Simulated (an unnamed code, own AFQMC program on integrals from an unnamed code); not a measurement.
# NS (doublet): quantum Monte Carlo beside coupled cluster at distance N1–S2 = 3.267 Å, cc-pVDZ, part 2 of 2

unnamed code, Gaussian basis, and an in-house AFQMC program on its integrals; all values are calculated; cc-pVDZ, frozen cores. The steps go on from the part before.

### Step 8. Phaseless AFQMC, CISD trial on ROHF

It reads the integrals that the CCSD(T) run on this determinant wrote.

Command:

```bash
$ afqmc ham --method phaseless --trial cisd --walkers 60 --populations 1 --least-time 40 --time-step 0.005 --steps-per-block 50 --equilibration-blocks 40 --max-blocks 300 --target-error 0.0008 --factor-cut 1e-05 --start spin_pure --seed 3765 --release-times 0.24,0.51,0.99,1.62,2.4 --release-step 0.03 --release-every 4 --taylor-order 6
```

Log:

```text
orbitals 26  electrons 6 5  factors 152 of 333
reference energy -451.47591176 Eh
CCSD correlation -0.59971205 Eh in 37 cycles, weight of the determinant in the CISD state 0.1144
energy of the start -452.075622 Eh
 block  time / (1/Eh)  mean weight  energy / Eh
     1     0.250  1.0017  -452.038694
     2     0.500  0.9989  -452.016020
     3     0.750  1.0001  -452.021011
     4     1.000  0.9997  -452.047150
     5     1.250  1.0024  -452.033506
     6     1.500  1.0015  -452.033535
     7     1.750  1.0011  -452.050175
     8     2.000  0.9995  -452.042569
     9     2.250  1.0011  -452.034148
    10     2.500  0.9993  -451.996818
    17     4.250  1.0022  -452.046444
    25     6.250  1.0013  -452.058286
    33     8.250  1.0027  -452.159107
    41    10.250  1.0003  -451.972379
    49    12.250  1.0025  -451.990939
    57    14.250  1.0015  -452.010835
    65    16.250  1.0010  -452.068680
    73    18.250  0.9992  -452.048716
    81    20.250  1.0029  -451.998067
    89    22.250  1.0009  -452.041450
    97    24.250  1.0013  -452.066594
   105    26.250  0.9848  -452.005346
   113    28.250  1.0018  -451.997273
   121    30.250  0.9995  -452.015862
   129    32.250  0.9995  -452.039226
   137    34.250  1.0005  -452.067107
   145    36.250  1.0002  -452.048249
   153    38.250  1.0031  -452.015897
   161    40.250  0.9966  -451.990779
   169    42.250  0.9983  -452.033390
   177    44.250  1.0010  -452.005183
   185    46.250  0.9968  -451.997063
   193    48.250  1.0027  -451.920555
   201    50.250  1.0001  -451.969561
   209    52.250  1.0002  -451.956659
   217    54.250  1.0006  -451.948696
   225    56.250  1.0006  -451.998314
   233    58.250  1.0036  -451.977876
   241    60.250  0.9969  -452.004054
   249    62.250  0.9960  -452.002245
   257    64.250  0.9999  -451.926977
   265    66.250  0.9990  -451.977736
   273    68.250  1.0015  -452.025663
   281    70.250  1.0012  -451.945134
   289    72.250  1.0007  -452.120909
   297    74.250  0.9964  -452.000354
   305    76.250  0.9855  -451.989681
   313    78.250  0.9988  -451.960454
   321    80.250  1.0018  -451.952639
   329    82.250  0.9958  -452.027932
   337    84.250  0.9976  -451.885563
blocks merged  error / Eh  count
     1  0.002441  300
     2  0.002975  150
     4  0.003545  75
     8  0.004099  37
    16  0.004669  18
    32  0.004897  9
released: time / (1/Eh)  energy / Eh  error  mean overlap
  0.24  -452.016852  0.006580  0.9911
  0.51  -452.024477  0.006821  1.0154
  0.99  -452.052595  0.014051  1.0088
  1.62  -452.070867  0.015657  0.9808
  2.40  -452.049049  0.019100  1.0147
energy -452.011279 +/- 0.004669 Eh
```

Energy -12299.8535 ± 0.1271 eV. The run doesn't count as converged. Caveats: constraint bias not in the error; error above the target; no end.

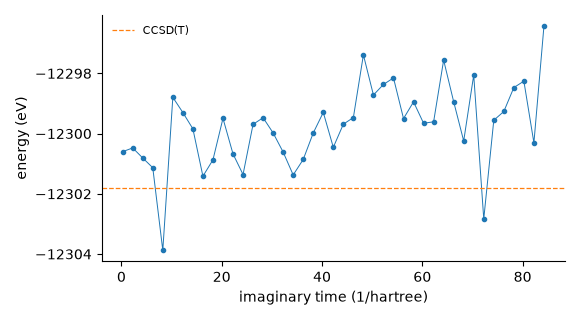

Block energies along the walk.

### Step 9. CCSD(T) on UHF

in.yaml reads:

```yaml
crystal:
  periodic: [false, false, false]
  atoms:
    - {symbol: N, position_ang: [0.000000, 0.000000, 0.000000]}
    - {symbol: S, position_ang: [0.000000, 0.000000, 3.267000]}
basis:
  gaussian: {orbitals: cc-pVDZ}
magnetization: {spin_polarized: true, initial_magnetization: 1}
correlation: {method: ccsd_t, electrons: outside_noble_gas, hamiltonian_folder: ham}
```

Command:

```bash
$ dft run in.yaml --threads 1 --pin off --events-out ev --progress --plain --max-ram 1382MiB
```

Log, cut to the lines that bear on the results:

```text
Functional definition: HF
  name "HF"
  cite "Fock, Z. Phys. 61, 126 (1930) doi:10.1007/BF01340294"
  parent pbe
[...]
333 factors; integrals over basis functions are off by at most 1.3e-4 eV
[...]
mean field -12296.49841201 eV, -451.8879817755 hartree, gradient 7.7e-7 eV, S^2 2.747390; 22 other end points of the search recorded, 0 dependent functions left out
determinant -12296.49841201 eV, -451.8879817755 hartree, with singles and doubles -12301.67898336 eV, -452.0783642610 hartree
determinant -12296.42879937 eV, -451.8854235581 hartree, with singles and doubles -12301.60604155 eV, -452.0756836988 hartree
determinant -12294.84440119 eV, -451.8271979989 hartree, with singles and doubles -12300.74606969 eV, -452.0440803161 hartree
determinant -12294.84166103 eV, -451.8270973000 hartree, with singles and doubles -12300.75447289 eV, -452.0443891279 hartree
[...]
determinant -12294.23915471 eV, -451.8049556010 hartree, with singles and doubles -12300.05418772 eV, -452.0186541225 hartree
determinant -12294.23449692 eV, -451.8047844305 hartree, with singles and doubles -12300.05313509 eV, -452.0186154390 hartree
determinant -12296.49841201 eV, -451.8879817755 hartree, with singles and doubles -12301.67921855 eV, -452.0783729039 hartree
determinant -12296.42879937 eV, -451.8854235581 hartree, with singles and doubles -12301.60599811 eV, -452.0756821026 hartree
6 core orbitals not correlated: weight in the atoms' cores, before any rotation towards them, 1.000 or more for the frozen orbitals, at most 0.000 for the correlated occupied ones
reference -12296.49841201 eV, -451.8879817755 hartree; 6, 5 occupied and 20, 21 virtual orbitals, 333 factors
second order -4.23064350 eV of doubles, -0.00000000 eV of singles
cycle   1  -5.18080317 eV  change    3.4e-6 eV  update   4.4e-6
perturbative correction -0.05086354 eV, -0.0018692005 hartree
Total energy: -12301.73007872 eV, -452.0802419809 hartree
```

Run time: 4.8 s. Hardware: 1 thread of AMD EPYC 7R32 (Zen 2), shared host.

From the report: ⟨S²⟩ of the determinant 2.747 (pure doublet: 0.75); correlation -5.2317 eV; T1 0.007; largest double amplitude 0.05. The determinant of CCSD(T) (⟨S²⟩ 2.75) is far from a pure spin state, so its energy mixes those of several spin states; high orders of coupled cluster remove much of that, low ones don't.

This run also writes the integrals to the folder ham.

### Step 10. CCSDT(Q) on UHF

Edit in.yaml of step 9 so:

```diff
@@ -8,2 +8,2 @@
 magnetization: {spin_polarized: true, initial_magnetization: 1}
-correlation: {method: ccsd_t, electrons: outside_noble_gas, hamiltonian_folder: ham}
+correlation: {method: ccsdt_q, electrons: outside_noble_gas}
```

Launched as before.

Log, cut to the lines that bear on the results:

```text
Functional definition: HF
  name "HF"
  cite "Fock, Z. Phys. 61, 126 (1930) doi:10.1007/BF01340294"
  parent pbe
[...]
549 factors; integrals over basis functions are off by at most 1.4e-7 eV
[...]
mean field -12296.49842431 eV, -451.8879822274 hartree, gradient 7.7e-7 eV, S^2 2.747390; 22 other end points of the search recorded, 0 dependent functions left out
determinant -12296.49842431 eV, -451.8879822274 hartree, with singles and doubles -12301.67900472 eV, -452.0783650459 hartree
determinant -12296.42880933 eV, -451.8854239242 hartree, with singles and doubles -12301.60606090 eV, -452.0756844098 hartree
determinant -12294.84441375 eV, -451.8271984603 hartree, with singles and doubles -12300.74609359 eV, -452.0440811944 hartree
determinant -12294.84167739 eV, -451.8270979009 hartree, with singles and doubles -12300.75449178 eV, -452.0443898220 hartree
[...]
determinant -12294.23451292 eV, -451.8047850184 hartree, with singles and doubles -12300.05316186 eV, -452.0186164229 hartree
determinant -12296.49842431 eV, -451.8879822274 hartree, with singles and doubles -12301.67924034 eV, -452.0783737050 hartree
determinant -12296.42880933 eV, -451.8854239242 hartree, with singles and doubles -12301.60601705 eV, -452.0756827987 hartree
6 core orbitals not correlated: weight in the atoms' cores, before any rotation towards them, 1.000 or more for the frozen orbitals, at most 0.000 for the correlated occupied ones
reference -12296.49842431 eV, -451.8879822274 hartree; 6, 5 occupied and 20, 21 virtual orbitals, 549 factors
second order -4.23064949 eV of doubles, -0.00000000 eV of singles
cycle   1  -4.96776935 eV  change   -7.4e-1 eV  update   5.1e-2
[...]
cycle 117  -5.24790410 eV  change   -3.1e-7 eV  update   7.1e-7
perturbative correction -0.00639514 eV, -0.0002350169 hartree
Total energy: -12301.75272355 eV, -452.0810741630 hartree
```

Run time: 23 s. Hardware: 1 thread of AMD EPYC 7R32 (Zen 2), shared host.

From the report: ⟨S²⟩ of the determinant 2.747 (pure doublet: 0.75); correlation -5.2543 eV; T1 0.009; largest double amplitude 0.10. The determinant of CCSDT(Q) (⟨S²⟩ 2.75) is far from a pure spin state, so its energy mixes those of several spin states; high orders of coupled cluster remove much of that, low ones don't.

### Step 11. Phaseless AFQMC, CISD trial on UHF

It reads the integrals that the CCSD(T) run on this determinant wrote.

Command:

```bash
$ afqmc ham --method phaseless --trial cisd --walkers 60 --populations 1 --least-time 40 --time-step 0.005 --steps-per-block 50 --equilibration-blocks 40 --max-blocks 300 --target-error 0.0008 --factor-cut 1e-05 --start spin_pure --seed 3765 --release-times 0.24,0.51,0.99,1.62,2.4 --release-step 0.03 --release-every 4 --taylor-order 6
```

Log:

```text
orbitals 26  electrons 6 5  factors 152 of 333
reference energy -451.88798178 Eh
CCSD correlation -0.19039098 Eh in 18 cycles, weight of the determinant in the CISD state 0.9208
energy of the start -452.073191 Eh
 block  time / (1/Eh)  mean weight  energy / Eh
     1     0.250  1.0024  -452.074687
     2     0.500  0.9995  -452.076442
     3     0.750  1.0002  -452.078653
     4     1.000  0.9996  -452.079995
     5     1.250  1.0022  -452.083801
     6     1.500  1.0013  -452.086218
     7     1.750  1.0011  -452.089238
     8     2.000  1.0006  -452.085086
     9     2.250  1.0013  -452.084371
    10     2.500  0.9999  -452.081984
    11     2.750  0.9994  -452.080757
    16     4.000  1.0027  -452.081546
    21     5.250  1.0015  -452.079822
    26     6.500  0.9994  -452.081300
    31     7.750  1.0015  -452.081985
    36     9.000  1.0001  -452.080465
    41    10.250  1.0028  -452.077738
    46    11.500  1.0021  -452.081162
    51    12.750  0.9991  -452.082213
    56    14.000  1.0001  -452.081203
    61    15.250  1.0006  -452.079691
    66    16.500  0.9967  -452.079425
    71    17.750  0.9995  -452.080458
    76    19.000  1.0001  -452.080433
    81    20.250  1.0019  -452.083980
    86    21.500  1.0005  -452.079740
    91    22.750  1.0004  -452.082472
    96    24.000  0.9995  -452.082171
   101    25.250  1.0003  -452.079483
   106    26.500  0.9996  -452.081994
   111    27.750  1.0010  -452.079344
   116    29.000  0.9992  -452.081019
   121    30.250  1.0010  -452.078555
   126    31.500  1.0011  -452.079528
   131    32.750  1.0022  -452.080267
   136    34.000  1.0020  -452.081022
   141    35.250  0.9994  -452.085335
   146    36.500  1.0015  -452.085213
   151    37.750  0.9961  -452.085705
   156    39.000  1.0002  -452.088664
   161    40.250  1.0006  -452.082147
   166    41.500  1.0011  -452.078506
   171    42.750  0.9938  -452.077582
   176    44.000  1.0018  -452.080101
   181    45.250  1.0017  -452.078727
   186    46.500  0.9999  -452.082074
   191    47.750  1.0023  -452.080268
   196    49.000  1.0002  -452.080676
blocks merged  error / Eh  count
     1  0.000174  160
     2  0.000216  80
     4  0.000250  40
     8  0.000274  20
    16  0.000294  10
released: time / (1/Eh)  energy / Eh  error  mean overlap
  0.24  -452.081855  0.000294  0.9911
  0.51  -452.081565  0.000255  1.0090
  0.99  -452.081675  0.000277  1.0207
  1.62  -452.082211  0.000461  0.9907
  2.40  -452.081892  0.000533  1.0079
energy -452.081352 +/- 0.000274 Eh
```

Hardware: 1 thread of AMD EPYC 7R32 (Zen 2), shared host.

Energy -12301.7603 ± 0.0075 eV. Caveats: constraint bias not in the error.

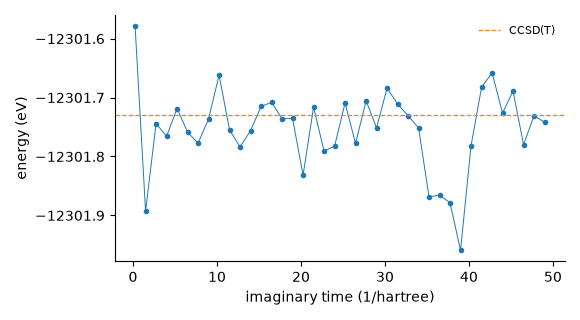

Block energies along the walk.

### Step 12. All levels side by side

On the UHF determinant, counted from CCSDT(Q) (a yardstick, not exact):

| level | energy (eV) | from CCSDT(Q) (meV) | statistical error (meV) |
| --- | --- | --- | --- |
| HF | -12296.4984 | +5254.3 |  |
| MP2 | -12300.7291 | +1023.7 |  |
| CCSD | -12301.6792 | +73.5 |  |
| CCSD(T) | -12301.7301 | +22.6 |  |
| CCSDT(Q) | -12301.7527 | 0.0 |  |
| Phaseless AFQMC, CISD trial, step 0.005, 60 walkers | -12301.7603 | -7.6 | 7.5 |

The functionals' totals stand on their own zeros and serve differences with other points: PBE -12311.869 eV; r2SCAN -12317.196 eV; PBE0 -12313.193 eV; B3LYP -12319.077 eV; wB97M-V -12317.659 eV; B2PLYP -12313.834 eV.

### Step 13. Summary of results

What follows sums up all 2 parts.

| quantity | value |
| --- | --- |
| CCSD(T) on UHF from CCSDT(Q) | +22.6 meV |
| Phaseless AFQMC, CISD trial on UHF from CCSDT(Q) | -7.6 ± 7.5 meV |

What this shows: On UHF the phaseless walk with the CISD trial lies -7.6 meV from CCSDT(Q), within three error bars. Error bars are statistical and leave out the constraint, the time step and what remains of the start.
